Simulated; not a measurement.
**CH₅BGeO: one molecule under many settings**

How do the results and run time of CH₅BGeO respond when the settings are drawn wide?

The runs use an electronic-structure code, Gaussian basis; the settings change from run to run.

## Step 1: The relaxed structure

The geometry comes from an earlier relaxation with PBE0-D4 in a triple-zeta def2 set; it is a stationary point, not always the lowest conformer.

9 atoms, charge 0, spin multiplicity 1.

Atoms are counted from 1 here; the program's logs count them from 0.

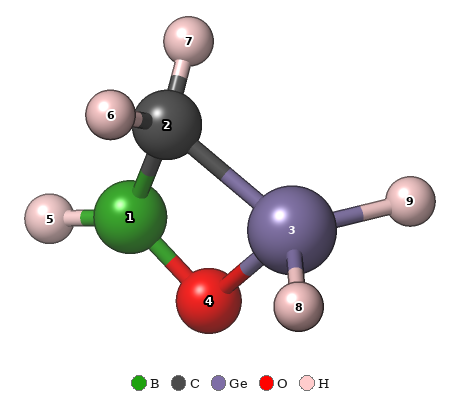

The structure; boron green, carbon dark grey, germanium purple, oxygen red, hydrogen pink; atoms are numbered from 1 in the order of the file.

## Step 2: r2SCAN/cc-pVTZ

This run has atoms shaken by 0.15 Å, rVV10 dispersion, the search for lower states set to full.

Input file in.yaml:

```yaml
crystal:
  periodic: [false, false, false]
  atoms:
    - {symbol: B, position_ang: [-0.628588, -0.270698, 1.051159]}
    - {symbol: C, position_ang: [0.842633, -0.716743, -0.076451]}
    - {symbol: Ge, position_ang: [-0.231049, 0.872161, -0.995500]}
    - {symbol: O, position_ang: [-0.972015, 0.692087, 0.611890]}
    - {symbol: H, position_ang: [-0.616457, -0.557513, 2.460373]}
    - {symbol: H, position_ang: [0.743943, -1.547768, 0.017749]}
    - {symbol: H, position_ang: [1.574346, -0.345951, 0.438889]}
    - {symbol: H, position_ang: [-1.100957, -0.142392, -1.969177]}
    - {symbol: H, position_ang: [0.425703, 1.959368, -1.372197]}
basis:
  gaussian: {orbitals: cc-pVTZ}
hamiltonian: {xc: {name: r2SCAN}, dispersion: rvv10}
scf: {lower_state_search: full}
output: {forces: true}
```

Command:

```bash
dft run in.yaml --threads 2 --pin off --events-out ev --progress --plain --max-ram 4352MiB
```

What it wrote, shortened:

```text
Functional definition: r2SCAN+rVV10
  name "r2SCAN+rVV10"
  cite "Furness, Kaplan, Ning, Perdew & Sun, J. Phys. Chem. Lett. 11, 8208 (2020) doi:10.1021/acs.jpclett.0c02405"
  cite "Furness, Kaplan, Ning, Perdew & Sun, J. Phys. Chem. Lett. 11, 9248 (2020) doi:10.1021/acs.jpclett.0c03077"
  cite "Vydrov & Van Voorhis, J. Chem. Phys. 133, 244103 (2010) doi:10.1063/1.3521275"
  cite "Sabatini, Gorni & de Gironcoli, Phys. Rev. B 87, 041108(R) (2013) doi:10.1103/PhysRevB.87.041108"
  cite "Ning et al., Phys. Rev. B 106, 075422 (2022) doi:10.1103/PhysRevB.106.075422"
  parent "r2scan"
[...]
1200 factors; their error is unknown
[...]
mean field -60351.62853222 eV, -2217.8814407559 hartree, gradient 7.6e-5 eV, S^2 0.000000; 2 other end points of the search recorded, 0 dependent functions left out
[...]
reference -60351.62854494 eV, -2217.8814412235 hartree; 28, 28 occupied and 175, 175 virtual orbitals, 1200 factors
Total energy: -60351.62854494 eV, -2217.8814412235 hartree
Atom 0 at    -0.628588    -0.270698     1.051159 Å, force    10.098843   -16.487952     9.448297 eV/Å
Atom 1 at     0.842633    -0.716743    -0.076451 Å, force    -4.747052    16.625600    -2.507486 eV/Å
Atom 2 at    -0.231049     0.872161    -0.995500 Å, force    -1.071536    -9.495424    -0.112861 eV/Å
Atom 3 at    -0.972015     0.692087     0.611890 Å, force    -9.089207    18.457589    -6.470523 eV/Å
Atom 4 at    -0.616457    -0.557513     2.460373 Å, force    -0.617665     0.029574    -2.608140 eV/Å
Atom 5 at     0.743943    -1.547768     0.017749 Å, force    -1.497567   -17.874494    -0.136712 eV/Å
Atom 6 at     1.574346    -0.345951     0.438889 Å, force     4.407574     2.195265     2.972703 eV/Å
Atom 7 at    -1.100957    -0.142392    -1.969177 Å, force     0.353793     1.825162     0.650667 eV/Å
Atom 8 at     0.425703     1.959368    -1.372197 Å, force     2.162817     4.724681    -1.235946 eV/Å
Dipole moment:    -0.069847     0.486195    -0.477012 e Å
```

Run time: 14 s. Hardware: 2 threads of Arm Neoverse V1, shared host; peak memory 0.34 GiB.

Largest force 21.568 eV/Å, dipole 3.29 D.

## Step 3: PBE/cc-pVTZ

This run has atoms shaken by 0.15 Å, D3(BJ) with three-body dispersion.

Input file in.yaml:

```yaml
crystal:
  periodic: [false, false, false]
  atoms:
    - {symbol: B, position_ang: [-0.338313, -0.092549, 0.976027]}
    - {symbol: C, position_ang: [0.783050, -0.546745, 0.316319]}
    - {symbol: Ge, position_ang: [-0.153120, 0.584848, -0.969337]}
    - {symbol: O, position_ang: [-1.247538, 0.801658, 0.446914]}
    - {symbol: H, position_ang: [-0.639023, -0.577140, 2.542721]}
    - {symbol: H, position_ang: [0.752707, -1.942011, -0.049382]}
    - {symbol: H, position_ang: [1.496105, -0.348200, 0.802608]}
    - {symbol: H, position_ang: [-1.160192, -0.119458, -2.449325]}
    - {symbol: H, position_ang: [0.330600, 1.921017, -1.469538]}
basis:
  gaussian: {orbitals: cc-pVTZ}
hamiltonian: {xc: {name: PBE}, dispersion: d3bjatm}
output: {forces: true}
```

Same command.

What it wrote, shortened:

```text
Functional definition: PBE
  name "PBE"
  cite "Perdew, Burke & Ernzerhof, Phys. Rev. Lett. 77, 3865 (1996) doi:10.1103/PhysRevLett.77.3865"
  parent pbe
[...]
1200 factors; their error is unknown
[...]
mean field -60344.84075225 eV, -2217.6319944430 hartree, gradient 3.9e-5 eV, S^2 0.000000; 0 other end points of the search recorded, 0 dependent functions left out
[...]
reference -60344.84079455 eV, -2217.6319959974 hartree; 28, 28 occupied and 175, 175 virtual orbitals, 1200 factors
Total energy: -60345.03073131 eV, -2217.6389760446 hartree
Atom 0 at    -0.338313    -0.092549     0.976027 Å, force    -7.215838     0.195009     9.072335 eV/Å
Atom 1 at     0.783050    -0.546745     0.316319 Å, force    -6.173572    -8.338828   -10.978805 eV/Å
Atom 2 at    -0.153120     0.584848    -0.969337 Å, force    -0.669127    -0.360604    -5.192977 eV/Å
Atom 3 at    -1.247538     0.801658     0.446914 Å, force     0.482375    -0.788206     0.632349 eV/Å
Atom 4 at    -0.639023    -0.577140     2.542721 Å, force     0.532205     1.029735    -2.908790 eV/Å
Atom 5 at     0.752707    -1.942011    -0.049382 Å, force     0.109447     4.201416     1.220762 eV/Å
Atom 6 at     1.496105    -0.348200     0.802608 Å, force    11.091441     2.610143     6.240927 eV/Å
Atom 7 at    -1.160192    -0.119458    -2.449325 Å, force     1.441209     0.721422     2.072521 eV/Å
Atom 8 at     0.330600     1.921017    -1.469538 Å, force     0.401859     0.729914    -0.158322 eV/Å
Dipole moment:     0.478339    -0.053967    -0.442019 e Å
```

Run time: 3.5 s. Hardware: 2 threads of Arm Neoverse V1, shared host.

Largest force 15.106 eV/Å, dipole 3.14 D.

## Step 4: revPBE/ANO-RCC-VTZP

Options: D3(BJ) dispersion.

Input file in.yaml:

```yaml
crystal:
  periodic: [false, false, false]
  atoms:
    - {symbol: B, position_ang: [-0.462168, -0.149717, 1.163940]}
    - {symbol: C, position_ang: [0.748965, -0.611587, 0.221055]}
    - {symbol: Ge, position_ang: [-0.179622, 0.549356, -1.040640]}
    - {symbol: O, position_ang: [-1.257654, 0.694138, 0.454118]}
    - {symbol: H, position_ang: [-0.702662, -0.444491, 2.301600]}
    - {symbol: H, position_ang: [0.783666, -1.671962, -0.032835]}
    - {symbol: H, position_ang: [1.746050, -0.292610, 0.527878]}
    - {symbol: H, position_ang: [-0.983369, -0.047378, -2.207569]}
    - {symbol: H, position_ang: [0.395296, 1.928050, -1.404646]}
basis:
  gaussian: {orbitals: ANO-RCC-VTZP}
hamiltonian: {xc: {name: revPBE}, dispersion: d3bj}
output: {forces: true}
```

Launched as before.

What it wrote, shortened:

```text
Functional definition: revPBE
  name "revPBE"
  cite "Zhang & Yang, Phys. Rev. Lett. 80, 890 (1998) doi:10.1103/PhysRevLett.80.890"
  cite "Perdew, Burke & Ernzerhof, Phys. Rev. Lett. 77, 3865 (1996) doi:10.1103/PhysRevLett.77.3865"
[...]
1433 factors; their error is unknown
[...]
mean field -60953.94284141 eV, -2240.0160833555 hartree, gradient 1.9e-5 eV, S^2 0.000000; 0 other end points of the search recorded, 0 dependent functions left out
[...]
reference -60953.94293608 eV, -2240.0160868344 hartree; 28, 28 occupied and 175, 175 virtual orbitals, 1433 factors
Total energy: -60954.35588264 eV, -2240.0312623405 hartree
Relativity: scalar
Atom 0 at    -0.462168    -0.149717     1.163940 Å, force     0.252748    -0.317692     0.347547 eV/Å
Atom 1 at     0.748965    -0.611587     0.221055 Å, force     0.097091    -0.128005     0.148244 eV/Å
Atom 2 at    -0.179622     0.549356    -1.040640 Å, force     0.340746     0.072094    -0.762437 eV/Å
Atom 3 at    -1.257654     0.694138     0.454118 Å, force    -0.835468     0.483734     0.244380 eV/Å
Atom 4 at    -0.702662    -0.444491     2.301600 Å, force    -0.038133    -0.033983     0.149040 eV/Å
Atom 5 at     0.783666    -1.671962    -0.032835 Å, force     0.018106    -0.207742    -0.081443 eV/Å
Atom 6 at     1.746050    -0.292610     0.527878 Å, force     0.210943     0.068475     0.030874 eV/Å
Atom 7 at    -0.983369    -0.047378    -2.207569 Å, force    -0.061779    -0.023975    -0.060682 eV/Å
Atom 8 at     0.395296     1.928050    -1.404646 Å, force     0.015745     0.087094    -0.015523 eV/Å
Dipole moment:     0.337000    -0.102709    -0.325889 e Å
```

Wall time 9 s (2 threads of Arm Neoverse V1, shared host); peak memory 0.35 GiB.

Largest force 0.996 eV/Å, dipole 2.31 D.

## Step 5: r2SCAN/aug-cc-pVTZ

Options: charge +1, multiplicity 2, coordinates scaled by 1.12, a grid of angular degree 23, rVV10 dispersion.

Input file in.yaml:

```yaml
crystal:
  periodic: [false, false, false]
  atoms:
    - {symbol: B, position_ang: [-0.517629, -0.167683, 1.303613]}
    - {symbol: C, position_ang: [0.838841, -0.684977, 0.247581]}
    - {symbol: Ge, position_ang: [-0.201177, 0.615279, -1.165517]}
    - {symbol: O, position_ang: [-1.408573, 0.777434, 0.508612]}
    - {symbol: H, position_ang: [-0.786982, -0.497829, 2.577792]}
    - {symbol: H, position_ang: [0.877706, -1.872598, -0.036776]}
    - {symbol: H, position_ang: [1.955576, -0.327723, 0.591223]}
    - {symbol: H, position_ang: [-1.101374, -0.053063, -2.472478]}
    - {symbol: H, position_ang: [0.442732, 2.159416, -1.573203]}
basis:
  gaussian: {orbitals: aug-cc-pVTZ, final_grid: {core_spheres: 8, valence_spheres: 7, degree: 23}}
total_charge: 1
magnetization: {spin_polarized: true, initial_magnetization: 1}
hamiltonian: {xc: {name: r2SCAN}, dispersion: rvv10}
output: {forces: true}
```

The command is unchanged.

What it wrote, shortened:

```text
Functional definition: r2SCAN+rVV10
  name "r2SCAN+rVV10"
  cite "Furness, Kaplan, Ning, Perdew & Sun, J. Phys. Chem. Lett. 11, 8208 (2020) doi:10.1021/acs.jpclett.0c02405"
  cite "Furness, Kaplan, Ning, Perdew & Sun, J. Phys. Chem. Lett. 11, 9248 (2020) doi:10.1021/acs.jpclett.0c03077"
  cite "Vydrov & Van Voorhis, J. Chem. Phys. 133, 244103 (2010) doi:10.1063/1.3521275"
  cite "Sabatini, Gorni & de Gironcoli, Phys. Rev. B 87, 041108(R) (2013) doi:10.1103/PhysRevB.87.041108"
  cite "Ning et al., Phys. Rev. B 106, 075422 (2022) doi:10.1103/PhysRevB.106.075422"
  parent "r2scan"
[...]
1406 factors; their error is unknown
[...]
mean field -60346.79662763 eV, -2217.7038715375 hartree, gradient 2.0e-5 eV, S^2 0.760481; 7 other end points of the search recorded, 0 dependent functions left out
[...]
reference -60346.79664633 eV, -2217.7038722249 hartree; 28, 27 occupied and 284, 285 virtual orbitals, 1406 factors
Total energy: -60346.79664633 eV, -2217.7038722249 hartree
Atom 0 at    -0.517629    -0.167683     1.303613 Å, force    -3.456290     3.647931    -3.038720 eV/Å
Atom 1 at     0.838841    -0.684977     0.247581 Å, force     1.935244    -1.314357    -0.087470 eV/Å
Atom 2 at    -0.201177     0.615279    -1.165517 Å, force    -1.457190     0.629867     0.950998 eV/Å
Atom 3 at    -1.408573     0.777434     0.508612 Å, force     4.594689    -3.770217     1.384850 eV/Å
Atom 4 at    -0.786982    -0.497829     2.577792 Å, force     0.889263     0.212096    -2.047941 eV/Å
Atom 5 at     0.877706    -1.872598    -0.036776 Å, force    -0.215963     2.947996     0.842002 eV/Å
Atom 6 at     1.955576    -0.327723     0.591223 Å, force    -2.867731    -0.852958    -0.703095 eV/Å
Atom 7 at    -1.101374    -0.053063    -2.472478 Å, force     1.105925     0.420391     1.825449 eV/Å
Atom 8 at     0.442732     2.159416    -1.573203 Å, force    -0.527945    -1.920748     0.873927 eV/Å
Dipole moment:     0.585996    -0.471478     0.153748 e Å
```

Run time: 58 s. Hardware: 2 threads of Arm Neoverse V1, shared host; peak memory 0.77 GiB.

Largest force 6.103 eV/Å, ⟨S²⟩ 0.760.

(Continued in part 2 of 2.)
